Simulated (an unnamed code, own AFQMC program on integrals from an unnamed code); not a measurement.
# CH₄Si (singlet): AFQMC on the coupled-cluster ladder at scale of all distances = 1.960, 6-31G

How near does AFQMC come to the top of the ladder for CH₄Si (singlet)?

Method: 6-31G, frozen cores; program: unnamed code, Gaussian basis, and an in-house AFQMC program on its integrals; all values are calculated.

The runs, in order: PBE (unrestricted); r2SCAN (unrestricted); PBE0 (unrestricted); B3LYP (unrestricted); wB97M-V (unrestricted); B2PLYP (unrestricted); CCSD(T) on RHF; CCSDT(Q) on RHF; Phaseless AFQMC, CISD trial on RHF; Free-projection AFQMC, CID trial on RHF; UHF; CCSD(T) on UHF; Phaseless AFQMC, CISD trial on UHF; Phaseless AFQMC, single-determinant trial on UHF; Free-projection AFQMC, CID trial on UHF; Free-projection AFQMC, first-order trial on UHF.

9 further runs of the same task are left out: 9 that didn't finish.

## Step 1: What is computed

The geometry derives from a PBE0/def2-TZVP stationary point (not a proven minimum). All distances are scaled together.

6 atoms, charge 0, spin multiplicity 1.

Atoms are counted from 1 here; the program's logs count them from 0.

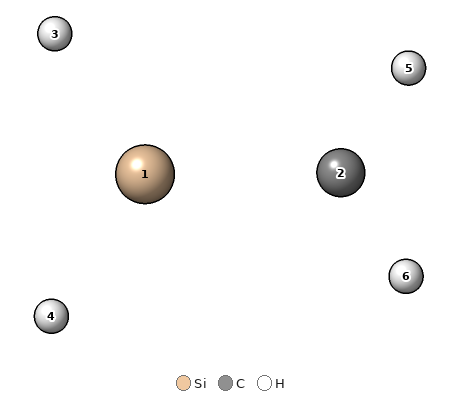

The structure; silicon light orange, carbon grey, hydrogen white; atoms are numbered from 1 in the order of the file.

Coordinates:

```xyz
6
charge 0, multiplicity 1
Si    0.0000    0.0000    1.0386
C     0.0000    0.0000   -2.2910
H     0.0000    2.4391    2.6022
H     0.0000   -2.4391    2.6022
H     0.0000    1.7982   -3.4218
H     0.0000   -1.7982   -3.4218
```

## Step 2: PBE (unrestricted)

Contents of in.yaml:

```yaml
crystal:
  periodic: [false, false, false]
  atoms:
    - {symbol: Si, position_ang: [0.000000, 0.000000, 1.038583]}
    - {symbol: C, position_ang: [0.000000, 0.000000, -2.291026]}
    - {symbol: H, position_ang: [0.000000, 2.439134, 2.602151]}
    - {symbol: H, position_ang: [0.000000, -2.439134, 2.602151]}
    - {symbol: H, position_ang: [0.000000, 1.798241, -3.421785]}
    - {symbol: H, position_ang: [0.000000, -1.798241, -3.421785]}
basis:
  gaussian: {orbitals: 6-31G}
magnetization: {spin_polarized: true, initial_magnetization: 0}
hamiltonian: {xc: {name: PBE}}
output: {orbitals: {seedname: orbitals}}
```

Launch:

```console
> dft run in.yaml --threads 1 --pin off --events-out ev --progress --plain --max-ram 1382MiB
```

Log:

```text
Functional definition: PBE
  name "PBE"
  cite "Perdew, Burke & Ernzerhof, Phys. Rev. Lett. 77, 3865 (1996) doi:10.1103/PhysRevLett.77.3865"
  parent pbe
  parameter kappa = 0.804
  parameter beta = 0.06672455060314922
  exchange = pbe_x(kappa = kappa, mu = beta*pi^2/3)
  correlation = pbe_c(beta = beta)
395 factors; integrals over basis functions are off by at most 1.9e-4 eV
mean field evaluation 1: about -8948.4745 eV, gradient 1.9e1 eV
mean field evaluation 2: about -8894.9537 eV, gradient 6.9e1 eV
mean field evaluation 4: about -8882.9115 eV, gradient 6.7e1 eV
mean field evaluation 8: about -8953.9358 eV, gradient 1.1e-1 eV
mean field evaluation 16: about -8953.9526 eV, gradient 1.7e-2 eV
mean field evaluation 32: about -8954.6263 eV, gradient 1.9e0 eV
mean field evaluation 64: about -8951.1437 eV, gradient 1.7e1 eV
mean field evaluation 96: about -8954.1362 eV, gradient 6.0e-3 eV
mean field evaluation 128: about -8952.9908 eV, gradient 9.9e-2 eV
mean field evaluation 160: about -8954.4683 eV, gradient 2.7e0 eV
mean field evaluation 192: about -8954.3886 eV, gradient 7.9e-1 eV
mean field evaluation 224: about -8951.8630 eV, gradient 5.7e0 eV
mean field evaluation 256: about -8954.5330 eV, gradient 1.4e0 eV
mean field evaluation 288: about -8954.0624 eV, gradient 7.6e-1 eV
mean field evaluation 320: about -8954.4268 eV, gradient 2.1e-2 eV
mean field -8954.80011116 eV, -329.0828343038 hartree, gradient 2.1e-5 eV, S^2 2.077745; 22 other end points of the search recorded, 0 dependent functions left out
reference -8954.80015649 eV, -329.0828359696 hartree; 12, 12 occupied and 18, 18 virtual orbitals, 395 factors
Total energy: -8954.80015649 eV, -329.0828359696 hartree
```

Run time: 15 s. Hardware: 1 thread of Arm Neoverse V1, shared host.

From the report: ⟨S²⟩ of the determinant 2.078 (pure singlet: 0.00). The determinant is far from a pure spin state, so its energy mixes those of several spin states (harmless only where they are near-degenerate, as at dissociation).

## Step 3: r2SCAN (unrestricted)

in.yaml, as its differences from that of step 2:

```diff
@@ -12,3 +12,2 @@
 magnetization: {spin_polarized: true, initial_magnetization: 0}
-hamiltonian: {xc: {name: PBE}}
-output: {orbitals: {seedname: orbitals}}
+hamiltonian: {xc: {name: r2SCAN}}
```

Same command.

Log, cut to the lines that bear on the results:

```text
Functional definition: r2SCAN
  name "r2SCAN"
  cite "Furness, Kaplan, Ning, Perdew & Sun, J. Phys. Chem. Lett. 11, 8208 (2020) doi:10.1021/acs.jpclett.0c02405"
  cite "Furness, Kaplan, Ning, Perdew & Sun, J. Phys. Chem. Lett. 11, 9248 (2020) doi:10.1021/acs.jpclett.0c03077"
  parent r2scan
[...]
395 factors; integrals over basis functions are off by at most 1.9e-4 eV
[...]
mean field -8958.82066685 eV, -329.2305870000 hartree, gradient 1.8e-6 eV, S^2 2.608067; 30 other end points of the search recorded, 0 dependent functions left out
reference -8958.82067967 eV, -329.2305874712 hartree; 12, 12 occupied and 18, 18 virtual orbitals, 395 factors
Total energy: -8958.82067967 eV, -329.2305874712 hartree
```

It took 49 s on 1 thread of Arm Neoverse V1, shared host.

From the report: ⟨S²⟩ of the determinant 2.608 (pure singlet: 0.00). The determinant is far from a pure spin state, so its energy mixes those of several spin states (harmless only where they are near-degenerate, as at dissociation).

## Step 4: PBE0 (unrestricted)

in.yaml, as its differences from that of step 3:

```diff
@@ -12,2 +12,3 @@
 magnetization: {spin_polarized: true, initial_magnetization: 0}
-hamiltonian: {xc: {name: r2SCAN}}
+hamiltonian: {xc: {name: PBE0}}
+output: {orbitals: {seedname: orbitals}}
```

The command is unchanged.

Log, cut to the lines that bear on the results:

```text
Functional definition: PBE0
  name "PBE0"
  cite "Adamo & Barone, J. Chem. Phys. 110, 6158 (1999) doi:10.1063/1.478522"
  cite "Perdew, Burke & Ernzerhof, Phys. Rev. Lett. 77, 3865 (1996) doi:10.1103/PhysRevLett.77.3865"
  parent pbe
[...]
395 factors; integrals over basis functions are off by at most 1.9e-4 eV
[...]
mean field -8954.99149935 eV, -329.0898676899 hartree, gradient 9.7e-7 eV, S^2 2.793470; 20 other end points of the search recorded, 0 dependent functions left out
reference -8954.99153519 eV, -329.0898690068 hartree; 12, 12 occupied and 18, 18 virtual orbitals, 395 factors
Total energy: -8954.99153519 eV, -329.0898690068 hartree
```

Wall time 22 s (1 thread of Arm Neoverse V1, shared host).

From the report: ⟨S²⟩ of the determinant 2.793 (pure singlet: 0.00). The determinant is far from a pure spin state, so its energy mixes those of several spin states (harmless only where they are near-degenerate, as at dissociation).

## Step 5: B3LYP (unrestricted)

in.yaml, as its differences from that of step 4:

```diff
@@ -12,3 +12,2 @@
 magnetization: {spin_polarized: true, initial_magnetization: 0}
-hamiltonian: {xc: {name: PBE0}}
-output: {orbitals: {seedname: orbitals}}
+hamiltonian: {xc: {name: B3LYP}}
```

The command is unchanged.

Log, cut to the lines that bear on the results:

```text
Functional definition: B3LYP
  name "B3LYP"
  cite "Stephens, Devlin, Chabalowski & Frisch, J. Phys. Chem. 98, 11623 (1994) doi:10.1021/j100096a001"
  cite "Becke, Phys. Rev. A 38, 3098 (1988) doi:10.1103/PhysRevA.38.3098"
  cite "Lee, Yang & Parr, Phys. Rev. B 37, 785 (1988) doi:10.1103/PhysRevB.37.785"
  cite "Vosko, Wilk & Nusair, Can. J. Phys. 58, 1200 (1980) doi:10.1139/p80-159"
[...]
395 factors; integrals over basis functions are off by at most 1.9e-4 eV
[...]
mean field -8960.90181425 eV, -329.3070677564 hartree, gradient 5.0e-6 eV, S^2 2.477066; 15 other end points of the search recorded, 0 dependent functions left out
reference -8960.90213282 eV, -329.3070794634 hartree; 12, 12 occupied and 18, 18 virtual orbitals, 395 factors
Total energy: -8960.90213282 eV, -329.3070794634 hartree
```

It took 15 s on 1 thread of Arm Neoverse V1, shared host.

From the report: ⟨S²⟩ of the determinant 2.477 (pure singlet: 0.00). The determinant is far from a pure spin state, so its energy mixes those of several spin states (harmless only where they are near-degenerate, as at dissociation).

## Step 6: wB97M-V (unrestricted)

in.yaml, as its differences from that of step 5:

```diff
@@ -12,2 +12,3 @@
 magnetization: {spin_polarized: true, initial_magnetization: 0}
-hamiltonian: {xc: {name: B3LYP}}
+hamiltonian: {xc: {name: wB97M-V}}
+output: {orbitals: {seedname: orbitals}}
```

The command is unchanged.

Log, cut to the lines that bear on the results:

```text
Functional definition: wB97M-V
  name "wB97M-V"
  cite "Mardirossian & Head-Gordon, J. Chem. Phys. 144, 214110 (2016) doi:10.1063/1.4952647"
  cite "Becke, J. Chem. Phys. 107, 8554 (1997) doi:10.1063/1.475007"
  cite "Vydrov & Van Voorhis, J. Chem. Phys. 133, 244103 (2010) doi:10.1063/1.3521275"
  # Of w^i u^j: cxij and so on, Table III.
[...]
  gx(w, u) = 1 - cx + cx01*u + cx10*w
  gss(w, u) = css00 + css04*u^4 + css10*w + css20*w^2 + css43*w^4*u^3
  gos(w, u) = cos00 + cos10*w + (cos20 + cos21*u)*w^2 + (cos60 + cos61*u)*w^6
[...]
      + integral(e_c_pw_mod_opposite_spin*gos(b97_w_opposite, b97_u_opposite)) + vv10(b, c)
395 factors; integrals over basis functions are off by at most 1.9e-4 eV
155 factors; integrals over basis functions are off by at most 1.4e-5 eV
[...]
mean field -8957.90666931 eV, -329.1969982098 hartree, gradient 4.9e-6 eV, S^2 2.419241; 8 other end points of the search recorded, 0 dependent functions left out
reference -8957.90671118 eV, -329.1969997487 hartree; 12, 12 occupied and 18, 18 virtual orbitals, 395 factors
Total energy: -8957.90671118 eV, -329.1969997487 hartree
```

Wall time 53 s (1 thread of Arm Neoverse V1, shared host).

From the report: ⟨S²⟩ of the determinant 2.419 (pure singlet: 0.00). The determinant is far from a pure spin state, so its energy mixes those of several spin states (harmless only where they are near-degenerate, as at dissociation).

## Step 7: B2PLYP (unrestricted)

in.yaml, as its differences from that of step 6:

```diff
@@ -12,3 +12,3 @@
 magnetization: {spin_polarized: true, initial_magnetization: 0}
-hamiltonian: {xc: {name: wB97M-V}}
-output: {orbitals: {seedname: orbitals}}
+hamiltonian: {xc: {name: B2PLYP}}
+correlation: {electrons: outside_noble_gas}
```

Launched as before.

Log, cut to the lines that bear on the results:

```text
Functional definition: B2PLYP
  name "B2PLYP"
  cite "Grimme, J. Chem. Phys. 124, 034108 (2006) doi:10.1063/1.2148954"
  cite "Becke, Phys. Rev. A 38, 3098 (1988) doi:10.1103/PhysRevA.38.3098"
  cite "Lee, Yang & Parr, Phys. Rev. B 37, 785 (1988) doi:10.1103/PhysRevB.37.785"
[...]
395 factors; integrals over basis functions are off by at most 1.9e-4 eV
[...]
mean field -8953.71801138 eV, -329.0430678701 hartree, gradient 1.1e-6 eV, S^2 3.137354; 17 other end points of the search recorded, 0 dependent functions left out
6 core orbitals not correlated: weight in the atoms' cores, before any rotation towards them, 1.000 or more for the frozen orbitals, at most 0.000 for the correlated occupied ones
reference -8953.71821684 eV, -329.0430754209 hartree; 6, 6 occupied and 18, 18 virtual orbitals, 395 factors
second order -2.30289308 eV of doubles, -0.00000000 eV of singles
Total energy: -8954.33999798 eV, -329.0659254560 hartree
```

It took 14 s on 1 thread of Arm Neoverse V1, shared host.

From the report: ⟨S²⟩ of the determinant 3.137 (pure singlet: 0.00). The determinant is far from a pure spin state, so its energy mixes those of several spin states (harmless only where they are near-degenerate, as at dissociation).

## Step 8: CCSD(T) on RHF

in.yaml, as its differences from that of step 7:

```diff
@@ -11,4 +11,3 @@
   gaussian: {orbitals: 6-31G}
-magnetization: {spin_polarized: true, initial_magnetization: 0}
-hamiltonian: {xc: {name: B2PLYP}}
-correlation: {electrons: outside_noble_gas}
+magnetization: {spin_polarized: false}
+correlation: {method: ccsd_t, electrons: outside_noble_gas, hamiltonian_folder: ham}
```

Same command.

Log, cut to the lines that bear on the results:

```text
Functional definition: HF
  name "HF"
  cite "Fock, Z. Phys. 61, 126 (1930) doi:10.1007/BF01340294"
  parent pbe
[...]
395 factors; integrals over basis functions are off by at most 1.9e-4 eV
[...]
mean field -8932.52512356 eV, -328.2642436078 hartree, gradient 1.4e-6 eV, S^2 0.000000; 3 other end points of the search recorded, 0 dependent functions left out; unrestricted orbitals would lower it
[...]
determinant -8932.52512356 eV, -328.2642436078 hartree, with singles and doubles -8942.22211780 eV, -328.6206015732 hartree
determinant -8929.26537227 eV, -328.1444499575 hartree, with singles and doubles -8938.22022862 eV, -328.4735348587 hartree
determinant -8926.57257404 eV, -328.0454914477 hartree, with singles and doubles -8938.11224548 eV, -328.4695665513 hartree
unrestricted determinant -8939.29361075 eV, -328.5129809242 hartree, S^2 3.5193
6 core orbitals not correlated: weight in the atoms' cores, before any rotation towards them, 1.000 or more for the frozen orbitals, at most 0.000 for the correlated occupied ones
reference -8932.52512356 eV, -328.2642436078 hartree; 6, 6 occupied and 18, 18 virtual orbitals, 395 factors
second order -5.98712176 eV of doubles, -0.00000000 eV of singles
cycle   1  -9.71620829 eV  change   -1.9e-2 eV  update   1.5e-2
[...]
cycle  22  -9.84730270 eV  change   -1.0e-5 eV  update   3.3e-6
perturbative correction -0.44171745 eV, -0.0162328169 hartree
WARN: the results are in doubt because among natural orbitals full CI differs from the method by +0.158 eV
Total energy: -8942.81414371 eV, -328.6423581243 hartree
In doubt: among natural orbitals full CI differs from the method by +0.158 eV
```

Wall time 3.1 s (1 thread of Arm Neoverse V1, shared host).

From the report: correlation -10.2890 eV; T1 0.058; largest double amplitude 0.28. Mind the lines of doubt at the end of the log.

This run also writes the integrals to the folder ham.

## Step 9: CCSDT(Q) on RHF

in.yaml, as its differences from that of step 8:

```diff
@@ -12,2 +12,2 @@
 magnetization: {spin_polarized: false}
-correlation: {method: ccsd_t, electrons: outside_noble_gas, hamiltonian_folder: ham}
+correlation: {method: ccsdt_q, electrons: outside_noble_gas}
```

Launched as before.

Log, cut to the lines that bear on the results:

```text
Functional definition: HF
  name "HF"
  cite "Fock, Z. Phys. 61, 126 (1930) doi:10.1007/BF01340294"
  parent pbe
[...]
656 factors; integrals over basis functions are off by at most 5.8e-8 eV
[...]
mean field -8932.52516690 eV, -328.2642452006 hartree, gradient 1.4e-6 eV, S^2 0.000000; 3 other end points of the search recorded, 0 dependent functions left out; unrestricted orbitals would lower it
[...]
determinant -8932.52516690 eV, -328.2642452006 hartree, with singles and doubles -8942.22207722 eV, -328.6206000818 hartree
determinant -8929.26547968 eV, -328.1444539045 hartree, with singles and doubles -8938.22037282 eV, -328.4735401577 hartree
determinant -8926.57278864 eV, -328.0454993340 hartree, with singles and doubles -8938.11287446 eV, -328.4695896660 hartree
unrestricted determinant -8939.29373853 eV, -328.5129856201 hartree, S^2 3.5193
6 core orbitals not correlated: weight in the atoms' cores, before any rotation towards them, 1.000 or more for the frozen orbitals, at most 0.000 for the correlated occupied ones
reference -8932.52516690 eV, -328.2642452006 hartree; 6, 6 occupied and 18, 18 virtual orbitals, 656 factors
second order -5.98724914 eV of doubles, -0.00000000 eV of singles
cycle   1  -7.50189811 eV  change    -1.5e0 eV  update   2.5e-1
[...]
cycle  40  -10.33341803 eV  change    1.2e-6 eV  update   9.0e-7
perturbative correction 0.18044937 eV, 0.0066313920 hartree
Total energy: -8942.67813556 eV, -328.6373599170 hartree
```

Run time: 7 s. Hardware: 1 thread of Arm Neoverse V1, shared host.

From the report: correlation -10.1530 eV; T1 0.060; largest double amplitude 0.31.

## Step 10: Phaseless AFQMC, CISD trial on RHF

It reads the integrals that the CCSD(T) run on this determinant wrote.

Launch:

```console
> afqmc ham --method phaseless --trial cisd --walkers 70 --populations 1 --least-time 40 --time-step 0.005 --steps-per-block 50 --equilibration-blocks 40 --max-blocks 300 --target-error 0.00084 --factor-cut 1e-05 --seed 4366 --release-times 0.24,0.51,0.99,1.62,2.4 --release-step 0.03 --release-every 4 --taylor-order 6
```

Log:

```text
orbitals 24  electrons 6 6  factors 130 of 395
reference energy -328.26424361 Eh
CCSD correlation -0.36188346 Eh in 24 cycles, weight of the determinant in the CISD state 0.4823
energy of the start -328.626127 Eh
 block  time / (1/Eh)  mean weight  energy / Eh
     1     0.250  1.0000  -328.610054
     2     0.500  1.0001  -328.598279
     3     0.750  1.0008  -328.600349
     4     1.000  1.0007  -328.599941
     5     1.250  0.9993  -328.597457
     6     1.500  0.9986  -328.603594
     7     1.750  0.9986  -328.601034
     8     2.000  1.0010  -328.602324
     9     2.250  1.0002  -328.606992
    10     2.500  0.9994  -328.607929
    17     4.250  0.9979  -328.590726
    25     6.250  1.0033  -328.602651
    33     8.250  0.9992  -328.626887
    41    10.250  1.0005  -328.632843
    49    12.250  0.9978  -328.653220
    57    14.250  1.0014  -328.605291
    65    16.250  1.0014  -328.618077
    73    18.250  1.0001  -328.620561
    81    20.250  1.0011  -328.613781
    89    22.250  0.9984  -328.624482
    97    24.250  0.9989  -328.600461
   105    26.250  1.0007  -328.595507
   113    28.250  0.9983  -328.611021
   121    30.250  0.9979  -328.637836
   129    32.250  1.0007  -328.640476
   137    34.250  0.9999  -328.626671
   145    36.250  0.9999  -328.612664
   153    38.250  1.0010  -328.615881
   161    40.250  1.0002  -328.588656
   169    42.250  1.0004  -328.603625
   177    44.250  0.9994  -328.607237
   185    46.250  0.9999  -328.601359
   193    48.250  1.0008  -328.599212
   201    50.250  0.9991  -328.630692
   209    52.250  0.9994  -328.603250
   217    54.250  1.0023  -328.591752
   225    56.250  0.9990  -328.633962
   233    58.250  0.9998  -328.617049
   241    60.250  1.0020  -328.610357
   249    62.250  1.0007  -328.595589
   257    64.250  1.0011  -328.608126
   265    66.250  0.9945  -328.585119
   273    68.250  0.9998  -328.602979
   281    70.250  0.9966  -328.610313
   289    72.250  0.9999  -328.594456
   297    74.250  0.9970  -328.600266
   305    76.250  1.0000  -328.601876
   313    78.250  0.9972  -328.589360
   321    80.250  1.0004  -328.631678
   329    82.250  1.0003  -328.593054
   337    84.250  1.0003  -328.650006
blocks merged  error / Eh  count
     1  0.001085  300
     2  0.001375  150
     4  0.001641  75
     8  0.001699  37
    16  0.001676  18
    32  0.001994  9
released: time / (1/Eh)  energy / Eh  error  mean overlap
  0.24  -328.614554  0.002182  1.0016
  0.51  -328.616874  0.002230  1.0022
  0.99  -328.620260  0.002525  0.9988
  1.62  -328.619105  0.002995  1.0150
  2.40  -328.624058  0.005018  1.0139
energy -328.610076 +/- 0.001699 Eh
```

Energy -8941.9357 ± 0.0462 eV. Caveats: constraint bias not in the error; error above the target; large difference.

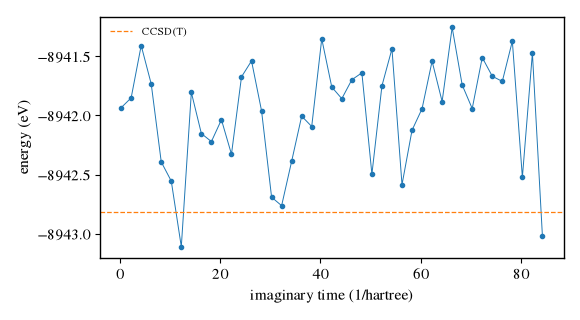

Block energies along the walk.

## Step 11: Free-projection AFQMC, CID trial on RHF (settings varied)

It reads the integrals that the CCSD(T) run on this determinant wrote.

Launch:

```console
> afqmc ham --method free --trial cid --walkers 50 --time-step 0.02 --max-blocks 60 --target-error 0.00168 --factor-cut 0.0001 --seed 7975 --times 0.0,0.4,0.8,1.6,2.4 --taylor-order 4
```

Log:

```text
orbitals 24  electrons 6 6  factors 113 of 395
reference energy -328.26424361 Eh
CCSD correlation -0.36189187 Eh in 24 cycles, weight of the determinant in the CISD state 0.4823
repeat  energy at the last time / Eh  error
    10  -328.636757  0.009373
    20  -328.639886  0.006525
    30  -328.636075  0.005360
    40  -328.637208  0.004802
    50  -328.637544  0.004046
    60  -328.638954  0.003752
time / (1/Eh)  energy / Eh  error  mean overlap
  0.00  -328.631791  0.003316  2.0011
  0.40  -328.632768  0.003186  2.0090
  0.80  -328.633605  0.002998  2.0551
  1.60  -328.631007  0.003448  2.0942
  2.40  -328.638954  0.003752  2.1240
energy -328.638954 +/- 0.003752 Eh
```

Energy -8942.7215 ± 0.1021 eV. Caveats: remainder of the start not in the error; error above the target; large difference.

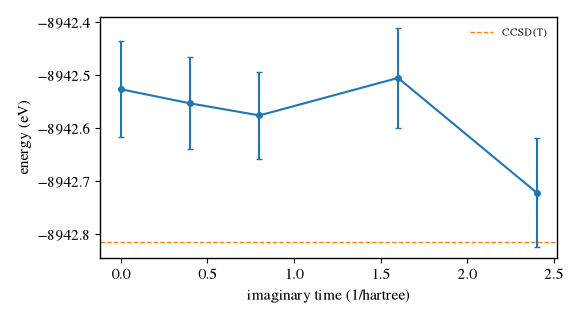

Energy against projection time, with error bars.

## Step 12: UHF

in.yaml, as its differences from that of step 9:

```diff
@@ -11,3 +11,4 @@
   gaussian: {orbitals: 6-31G}
-magnetization: {spin_polarized: false}
-correlation: {method: ccsdt_q, electrons: outside_noble_gas}
+magnetization: {spin_polarized: true, initial_magnetization: 0}
+hamiltonian: {xc: hf}
+output: {orbitals: {seedname: orbitals}}
```

Launch:

```console
> dft run in.yaml --threads 1 --pin off --events-out ev --progress --plain --max-ram 1382MiB
```

Log, cut to the lines that bear on the results:

```text
Functional definition: HF
  name "HF"
  cite "Fock, Z. Phys. 61, 126 (1930) doi:10.1007/BF01340294"
  parent pbe
[...]
395 factors; integrals over basis functions are off by at most 1.9e-4 eV
[...]
mean field -8939.29470835 eV, -328.5130212604 hartree, gradient 2.6e-6 eV, S^2 3.564293; 25 other end points of the search recorded, 0 dependent functions left out
reference -8939.29470835 eV, -328.5130212604 hartree; 12, 12 occupied and 18, 18 virtual orbitals, 395 factors
Total energy: -8939.29470835 eV, -328.5130212604 hartree
```

Wall time 3 s (1 thread of Arm Neoverse V1, shared host).

From the report: ⟨S²⟩ of the determinant 3.564 (pure singlet: 0.00). The determinant is far from a pure spin state, so its energy mixes those of several spin states (harmless only where they are near-degenerate, as at dissociation).

(Continued in part 2 of 2.)
